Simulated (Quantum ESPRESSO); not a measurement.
## RbVF3: magnetism against uniaxial strain

Aim: follow moments and order energies of RbVF3 with uniaxial strain.

Main program and level: Quantum ESPRESSO 7.5; PBE; plane waves with GBRV 1.5 PBE potentials, no spin-orbit coupling.

## Step 1: Set-up

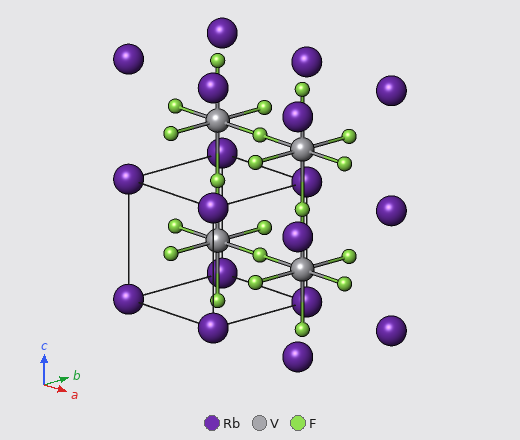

The starting structure, seen from a free direction (rubidium purple, vanadium grey, fluorine green). 2×1×2 cells are drawn. Some periodic images of atoms are drawn too.

The cell comes from the Crystallography Open Database.

## Step 2: Factor along z 0.94, ferro +

Lengths along Cartesian z scale by the factor. Atoms keep their fractional places. Seeded atoms are those given a starting moment.

File pw.in:

```
&CONTROL
  calculation = 'scf'
  prefix = 'pwscf'
  outdir = './tmp'
  pseudo_dir = './pseudo'
  disk_io = 'nowf'
  tprnfor = .true.
  tstress = .true.
/
&SYSTEM
  ibrav = 0
  celldm(1) = 8
  nat = 5
  ntyp = 3
  ecutwfc = 40
  ecutrho = 280
  nbnd = 32
  occupations = 'smearing'
  smearing = 'fd'
  degauss = 0.00734986
  nspin = 2
  starting_magnetization(1) = 0
  starting_magnetization(2) = 0.1538
  starting_magnetization(3) = 0
/
&ELECTRONS
  conv_thr = 1d-08
  electron_maxstep = 150
  mixing_beta = 0.3
/
ATOMIC_SPECIES
Rb     85.4678 rb_pbe_v1.uspp.F.UPF
V      50.9415 v_pbe_v1.4.uspp.F.UPF
F      18.9984 f_pbe_v1.4.uspp.F.UPF
CELL_PARAMETERS alat
   0.9878543316481    0.0000000000000    0.0000000000000
   0.0000000000000    0.9878543316481    0.0000000000000
   0.0000000000000    0.0000000000000    0.9285830717492
ATOMIC_POSITIONS crystal
Rb      0.0000000000    0.0000000000    0.0000000000
V       0.5000000000    0.5000000000    0.5000000000
F       0.5000000000    0.5000000000    0.0000000000
F       0.0000000000    0.5000000000    0.5000000000
F       0.5000000000    0.0000000000    0.5000000000
K_POINTS automatic
6 6 6 0 0 0
```

Launch:

```
$ OMP_NUM_THREADS=1 mpirun -n 2 pw.x -nk 2 -in pw.in > pw.out
```

Log:

```text
Program PWSCF v.7.5 starts

     Message from routine setup:
     using ibrav=0 with symmetry is DISCOURAGED, use correct ibrav instead

     K-points division:     npool     =       2
     Subspace diagonalization in iterative solution of the eigenvalue problem:

     bravais-lattice index     =            0
     lattice parameter (alat)  =       8.0000  a.u.
     unit-cell volume          =     463.9557 (a.u.)^3
     number of atoms/cell      =            5
     number of atomic types    =            3
     number of electrons       =        43.00
     number of Kohn-Sham states=           32
     kinetic-energy cutoff     =      40.0000  Ry
     charge density cutoff     =     280.0000  Ry
     scf convergence threshold =      1.0E-08
     mixing beta               =       0.3000
     number of iterations used =            8  plain     mixing
     Exchange-correlation=  SLA  PW   PBX  PBC
                           (   1   4   3   4   0   0   0)

     celldm(1)=   8.000000  celldm(2)=   0.000000  celldm(3)=   0.000000
     celldm(4)=   0.000000  celldm(5)=   0.000000  celldm(6)=   0.000000

     crystal axes: (cart. coord. in units of alat)
               a(1) = (   0.987854   0.000000   0.000000 )
               a(2) = (   0.000000   0.987854   0.000000 )
               a(3) = (   0.000000   0.000000   0.928583 )

     reciprocal axes: (cart. coord. in units 2 pi/alat)
               b(1) = (  1.012295  0.000000  0.000000 )
               b(2) = (  0.000000  1.012295  0.000000 )
               b(3) = (  0.000000  0.000000  1.076910 )

     PseudoPot. # 1 for Rb read from file:
     rb_pbe_v1.uspp.F.UPF
     Pseudo is Ultrasoft + core correction, Zval =  9.0

     PseudoPot. # 2 for V  read from file:
     v_pbe_v1.4.uspp.F.UPF
     Pseudo is Ultrasoft + core correction, Zval = 13.0

     PseudoPot. # 3 for F  read from file:
     f_pbe_v1.4.uspp.F.UPF
     Pseudo is Ultrasoft, Zval =  7.0

     atomic species   valence    mass     pseudopotential
     Rb                9.00    85.46780     Rb( 1.00)
     V                13.00    50.94150     V ( 1.00)
     F                 7.00    18.99840     F ( 1.00)

     Starting magnetic structure
     atomic species   magnetization
     Rb              0.000
     V               0.154
     F               0.000

     16 Sym. Ops., with inversion, found

   Cartesian axes

     site n.     atom                  positions (alat units)
         1        Rb     tau(   1) = (   0.0000000   0.0000000   0.0000000  )
         2        V      tau(   2) = (   0.4939272   0.4939272   0.4642915  )
         3        F      tau(   3) = (   0.4939272   0.4939272   0.0000000  )
         4        F      tau(   4) = (   0.0000000   0.4939272   0.4642915  )
         5        F      tau(   5) = (   0.4939272   0.0000000   0.4642915  )

     number of k points=    40  Fermi-Dirac smearing, width (Ry)=  0.0073
                       cart. coord. in units 2pi/alat
        k(    1) = (   0.0000000   0.0000000   0.0000000), wk =   0.0046296
        k(    2) = (   0.0000000   0.0000000   0.1794849), wk =   0.0092593
        k(    3) = (   0.0000000   0.0000000   0.3589699), wk =   0.0092593
        k(    4) = (   0.0000000   0.0000000  -0.5384548), wk =   0.0046296
        k(    5) = (   0.0000000   0.1687158   0.0000000), wk =   0.0185185
        [... 35 further k-points ...]

     Dense  grid:    36691 G-vectors     FFT dimensions: (  45,  45,  40)

     Smooth grid:    15853 G-vectors     FFT dimensions: (  32,  32,  30)

     Check: negative core charge=   -0.000001
     Generating pointlists ...
     new r_m :   0.2796 (alat units)  2.2370 (a.u.) for type    1
     new r_m :   0.1915 (alat units)  1.5322 (a.u.) for type    2
     new r_m :   0.1915 (alat units)  1.5322 (a.u.) for type    3

     Initial potential from superposition of free atoms

     starting charge      42.4933, renormalised to      43.0000

     negative rho (up, down):  3.671E-02 3.676E-02
     Starting wfcs are   32 randomized atomic wfcs

     Self-consistent Calculation

     iteration #  1     ecut=    40.00 Ry     beta= 0.30
     Davidson diagonalization with overlap
     ethr =  1.00E-02,  avg # of iterations =  3.9

     Threshold (ethr) on eigenvalues was too large:
     Diagonalizing with lowered threshold

     Davidson diagonalization with overlap
     ethr =  6.57E-04,  avg # of iterations =  1.1

     negative rho (up, down):  3.645E-02 3.733E-02

     total energy              =    -344.49015088 Ry
     estimated scf accuracy    <       0.28304212 Ry

     total magnetization       =     2.98 Bohr mag/cell
     absolute magnetization    =     3.00 Bohr mag/cell

     iteration #  2     ecut=    40.00 Ry     beta= 0.30
     Davidson diagonalization with overlap
     ethr =  6.58E-04,  avg # of iterations =  2.1

     negative rho (up, down):  3.644E-02 3.813E-02

     total energy              =    -344.53450367 Ry
     estimated scf accuracy    <       0.04384545 Ry

     total magnetization       =     3.00 Bohr mag/cell
     absolute magnetization    =     3.03 Bohr mag/cell

     [... further iterations left out ...]

     iteration #  9     ecut=    40.00 Ry     beta= 0.30
     Davidson diagonalization with overlap
     ethr =  1.08E-09,  avg # of iterations =  2.0

     negative rho (up, down):  3.677E-02 4.000E-02

     total energy              =    -344.54919111 Ry
     estimated scf accuracy    <       0.00000003 Ry

     total magnetization       =     3.00 Bohr mag/cell
     absolute magnetization    =     3.05 Bohr mag/cell

     iteration # 10     ecut=    40.00 Ry     beta= 0.30
     Davidson diagonalization with overlap
     ethr =  6.76E-11,  avg # of iterations =  2.3

     negative rho (up, down):  3.677E-02 4.000E-02

     Magnetic moment per site  (integrated on atomic sphere of radius R)
     atom   1 (R=0.280)  charge=  7.2023  magn=  0.0056
     atom   2 (R=0.192)  charge=  9.9193  magn=  2.1140
     atom   3 (R=0.192)  charge=  6.5016  magn=  0.0471
     atom   4 (R=0.192)  charge=  6.4634  magn=  0.0249
     atom   5 (R=0.192)  charge=  6.4634  magn=  0.0249

     End of self-consistent calculation

     [... lines left out ...]
     the Fermi energy is    10.8805 ev

!    total energy              =    -344.54919125 Ry
     estimated scf accuracy    <          5.0E-09 Ry
     smearing contrib. (-TS)   =      -0.00053973 Ry
     internal energy E=F+TS    =    -344.54865152 Ry

     The total energy is F=E-TS. E is the sum of the following terms:
     one-electron contribution =    -158.99746370 Ry
     hartree contribution      =     102.69281028 Ry
     xc contribution           =     -61.40310874 Ry
     ewald contribution        =    -226.84088935 Ry

     total magnetization       =     3.00 Bohr mag/cell
     absolute magnetization    =     3.05 Bohr mag/cell

     convergence has been achieved in  10 iterations

     negative rho (up, down):  3.677E-02 4.000E-02

     Forces acting on atoms (cartesian axes, Ry/au):

     atom    1 type  1   force =     0.00000000    0.00000000    0.00000000
     atom    2 type  2   force =     0.00000000    0.00000000    0.00000000
     atom    3 type  3   force =     0.00000000    0.00000000    0.00000000
     atom    4 type  3   force =     0.00000000    0.00000000    0.00000000
     atom    5 type  3   force =     0.00000000    0.00000000    0.00000000

     Total force =     0.000000     Total SCF correction =     0.000000

     Computing stress (Cartesian axis) and pressure

     negative rho (up, down):  3.677E-02 4.000E-02
          total   stress  (Ry/bohr**3)                   (kbar)     P=       86.62
   0.00034201   0.00000000   0.00000000           50.31        0.00        0.00
   0.00000000   0.00034201   0.00000000            0.00       50.31        0.00
   0.00000000   0.00000000   0.00108248            0.00        0.00      159.24

=------------------------------------------------------------------------------=
   JOB DONE.
=------------------------------------------------------------------------------=
```

Wall time 24 s (2 MPI ranks of Intel Xeon 6975P-C (Granite Rapids), shared host); peak memory 0.37 GiB; 47 s of CPU time.

Spin moment in the atom's sphere by atom:

| atom | spin moment in the atom's sphere (μB) |
| --- | --- |
| Rb1 | 0.01 |
| V2 | 2.11 |
| F3 | 0.05 |
| F4 | 0.02 |
| F5 | 0.02 |

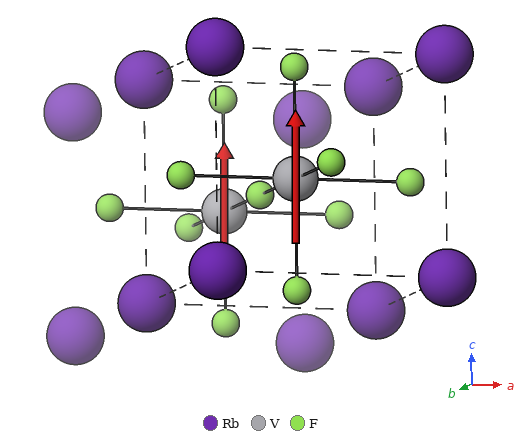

Spin moment in the atom's sphere as arrows, the longest 2.11 μB. Up and down stand for the sign. Arrows give size and sign along the axis of quantisation, drawn up and down the page. 1×2×1 cells are drawn. Some periodic images of atoms are drawn too.

Read from the output:

| Property | Result |
| --- | --- |
| smearing term TS | 0.007343 eV |
| pressure | 8.662 GPa |
| magnetization | 3 μB |
| absolute magnetization | 3.046 μB |
| final state | ferromagnetic |

## Step 3: Factor along z 0.94, no spin polarisation

pw.in: that of step 2 with these lines changed.

```diff
@@ -16,3 +16,3 @@
   ecutrho = 280
-  nbnd = 32
+  nbnd = 31
   occupations = 'smearing'
@@ -20,6 +20,2 @@
   degauss = 0.00734986
-  nspin = 2
-  starting_magnetization(1) = 0
-  starting_magnetization(2) = 0.1538
-  starting_magnetization(3) = 0
 /
```

Log:

```text
     [... lines left out ...]
Program PWSCF v.7.5 starts
     [... lines left out ...]
     number of atoms/cell      =            5
     [... lines left out ...]
     number of electrons       =        43.00
     number of Kohn-Sham states=           31
     kinetic-energy cutoff     =      40.0000  Ry
     charge density cutoff     =     280.0000  Ry
     scf convergence threshold =      1.0E-08
     [... lines left out ...]
     16 Sym. Ops., with inversion, found
     [... lines left out ...]
     number of k points=    40  Fermi-Dirac smearing, width (Ry)=  0.0073
     [... lines left out ...]
     iteration # 11     ecut=    40.00 Ry     beta= 0.30
     [... lines left out ...]
     the Fermi energy is    10.9340 ev
!    total energy              =    -344.45614921 Ry
     estimated scf accuracy    <          3.3E-09 Ry
     smearing contrib. (-TS)   =      -0.01508170 Ry
     [... lines left out ...]
     convergence has been achieved in  11 iterations
     [... lines left out ...]
     Total force =     0.000000     Total SCF correction =     0.000000
     [... lines left out ...]
          total   stress  (Ry/bohr**3)                   (kbar)     P=       45.79
     [... lines left out ...]
```

Wall time 14 s (2 MPI ranks); peak memory 0.29 GiB; 28 s of CPU time.

This step gave:

| Quantity | Value |
| --- | --- |
| smearing term TS | 0.2052 eV |
| pressure | 4.579 GPa |
| final state | non-magnetic (no spin polarisation) |

## Step 4: Factor along z 1.06, ferro +

pw.in: that of step 3 with these lines changed.

```diff
@@ -16,3 +16,3 @@
   ecutrho = 280
-  nbnd = 31
+  nbnd = 32
   occupations = 'smearing'
@@ -20,2 +20,6 @@
   degauss = 0.00734986
+  nspin = 2
+  starting_magnetization(1) = 0
+  starting_magnetization(2) = 0.1538
+  starting_magnetization(3) = 0
 /
@@ -33,3 +37,3 @@
    0.0000000000000    0.9878543316481    0.0000000000000
-   0.0000000000000    0.0000000000000    0.9285830717492
+   0.0000000000000    0.0000000000000    1.0471255915470
 ATOMIC_POSITIONS crystal
```

Log:

```text
     [... lines left out ...]
Program PWSCF v.7.5 starts
     [... lines left out ...]
     number of atoms/cell      =            5
     [... lines left out ...]
     number of electrons       =        43.00
     number of Kohn-Sham states=           32
     kinetic-energy cutoff     =      40.0000  Ry
     charge density cutoff     =     280.0000  Ry
     scf convergence threshold =      1.0E-08
     [... lines left out ...]
     16 Sym. Ops., with inversion, found
     [... lines left out ...]
     number of k points=    40  Fermi-Dirac smearing, width (Ry)=  0.0073
     [... lines left out ...]
     iteration # 10     ecut=    40.00 Ry     beta= 0.30
     [... lines left out ...]
     Magnetic moment per site  (integrated on atomic sphere of radius R)
     atom   1 (R=0.288)  charge=  7.3004  magn=  0.0041
     atom   2 (R=0.204)  charge= 10.1844  magn=  2.2418
     atom   3 (R=0.204)  charge=  6.6528  magn=  0.0141
     atom   4 (R=0.204)  charge=  6.6801  magn=  0.0307
     atom   5 (R=0.204)  charge=  6.6801  magn=  0.0307
     [... lines left out ...]
     the Fermi energy is     8.9055 ev
!    total energy              =    -344.56427784 Ry
     estimated scf accuracy    <          1.5E-09 Ry
     smearing contrib. (-TS)   =      -0.00070236 Ry
     [... lines left out ...]
     total magnetization       =     3.00 Bohr mag/cell
     absolute magnetization    =     3.05 Bohr mag/cell
     convergence has been achieved in  10 iterations
     [... lines left out ...]
     Total force =     0.000000     Total SCF correction =     0.000000
     [... lines left out ...]
          total   stress  (Ry/bohr**3)                   (kbar)     P=      -13.01
     [... lines left out ...]
```

It took 27 s on 2 MPI ranks; peak memory 0.39 GiB.

This step gave:

| Property | Result |
| --- | --- |
| smearing term TS | 0.009556 eV |
| pressure | -1.300 GPa |
| magnetization | 3 μB |
| absolute magnetization | 3.054 μB |
| final state | ferromagnetic |
| largest moment | 2.242 μB |

## Step 5: What a mistake does

As a test, an input with a fault in it is run.

pw.in: that of step 4 with these lines changed.

```diff
@@ -11,3 +11,2 @@
   ibrav = 0
-  celldm(1) = 8
   nat = 5
@@ -27,3 +26,3 @@
   conv_thr = 1d-08
-  electron_maxstep = 150
+  electron_maxstep = 75
   mixing_beta = 0.3
@@ -34,6 +33,6 @@
 F      18.9984 f_pbe_v1.4.uspp.F.UPF
-CELL_PARAMETERS alat
-   0.9878543316481    0.0000000000000    0.0000000000000
-   0.0000000000000    0.9878543316481    0.0000000000000
-   0.0000000000000    0.0000000000000    1.0471255915470
+CELL_PARAMETERS angstrom
+   4.1820000000    0.0000000000    0.0000000000
+   0.0000000000    4.1820000000    0.0000000000
+   0.0000000000    0.0000000000    4.1820000000
 ATOMIC_POSITIONS crystal
@@ -46 +45,3 @@
 6 6 6 0 0 0
+HUBBARD {ortho-atomic}
+U Rb-6f 5.0
```

Log:

```text
     [... lines left out ...]
Program PWSCF v.7.5 starts
     [... lines left out ...]
     Error in routine determine_hubbard_occ (1):
     Mismatch between the requested and available manifolds
 %%%%%%%%%%%%%%%%%%%%%%%%%%%%%%%%%%%%%%%%%%%%%%%%%%%%%%%%%%%%%%%%%%%%%%%%%%%%%%
     stopping ...
```

It took 0.72 s on 2 MPI ranks; peak memory 0.04 GiB.

The input was rejected at the start.

The program's message: “determine_hubbard_occ (1): Mismatch between the requested and available manifolds”

The fault put into the input: a U on a shell that the file lacks.

## Step 6: Trends

The runs not shown differ from these in the moved quantity alone.

States, by row:

| c axis | ferro + | no spin polarisation |
| --- | --- | --- |
| 0.94 | ferromagnetic | non-magnetic |
| 0.97 | ferromagnetic | non-magnetic |
| 1 | ferromagnetic | non-magnetic |
| 1.03 | ferromagnetic | non-magnetic |
| 1.06 | ferromagnetic | non-magnetic |

The largest site moment, ferro + by c axis:

| c axis (factor) | largest site moment, ferro + (μB) |
| --- | --- |
| 0.9400 | 2.11 |
| 0.9700 | 2.18 |
| 1.0000 | 2.23 |
| 1.0300 | 2.24 |
| 1.0600 | 2.24 |

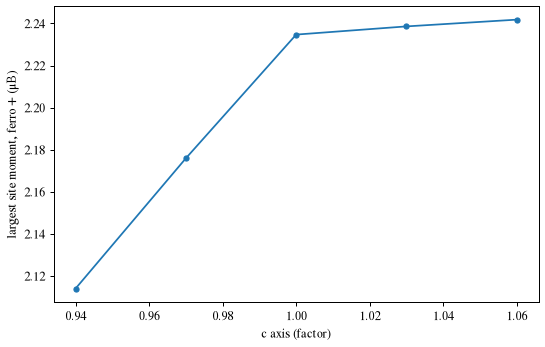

Largest site moment, ferro + against c axis.

The energy less that of the parallel start, no spin polarisation by c axis:

| c axis (factor) | energy less that of the parallel start, no spin polarisation (meV a seeded atom) |
| --- | --- |
| 0.9400 | 1266 |
| 0.9700 | 1346 |
| 1.0000 | 1401 |
| 1.0300 | 1436 |
| 1.0600 | 1459 |

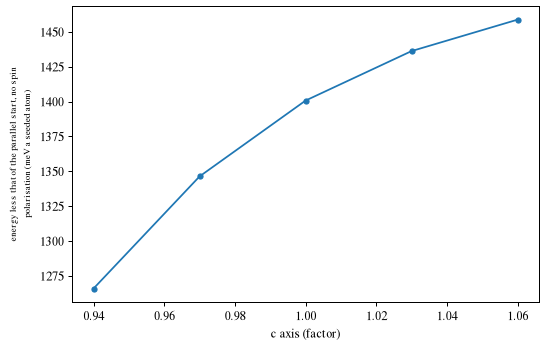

Energy less that of the parallel start, no spin polarisation, plotted against c axis.

Energy over the lowest against c axis; values in meV an atom:

| c axis (factor) | ferro + | no spin polarisation |
| --- | --- | --- |
| 0.9400 | 49.2 | 302 |
| 0.9700 | 16.0 | 285 |
| 1.0000 | 1.31 | 281 |
| 1.0300 | 0 | 287 |
| 1.0600 | 8.13 | 300 |

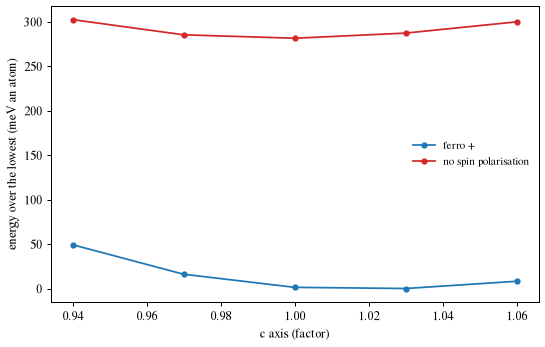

Energy over the lowest, plotted against c axis.

## Step 7: Summary of results

| Quantity | Value |
| --- | --- |
| moment, parallel start | 2.11 to 2.24 μB |
| states met from these starts | ferromagnetic |

The moment of the parallel start goes from 2.11 μB at 0.94 to 2.24 μB at 1.06. The net moment of the cell goes from 3 to 3 μB. The radius of the spheres follows the nearest distance, so part of the change of the site moments is the spheres'. Only a parallel start was run beside the spinless one, so opposed or spiral orders, which may lie lower, are not probed. Energies are free energies at an electronic temperature of 1160 K, which lowers moments and differences where the moments are itinerant. No Hubbard term acts here. In such compounds local and semilocal functionals without one often delocalise the d electrons, and can shrink or lose moments and miss the size, sign and order of the couplings.

[Logs and program files are shortened in this print: banners, set-up blocks, solver, clock and traceback lines can be left out without a mark of their own.]

[Logs are printed without paths, hosts, clocks, repeated set-up lines and the standing remarks that a program may print on its own settings, such as how far it seeks lower states.]

[Hosts, paths, dates, database ids (printed as entryN), source tags and the programs' standing remarks are cut or masked in the printed files.]

[Where a cell is said to come from a database of computed structures, the database is the Materials Project.]
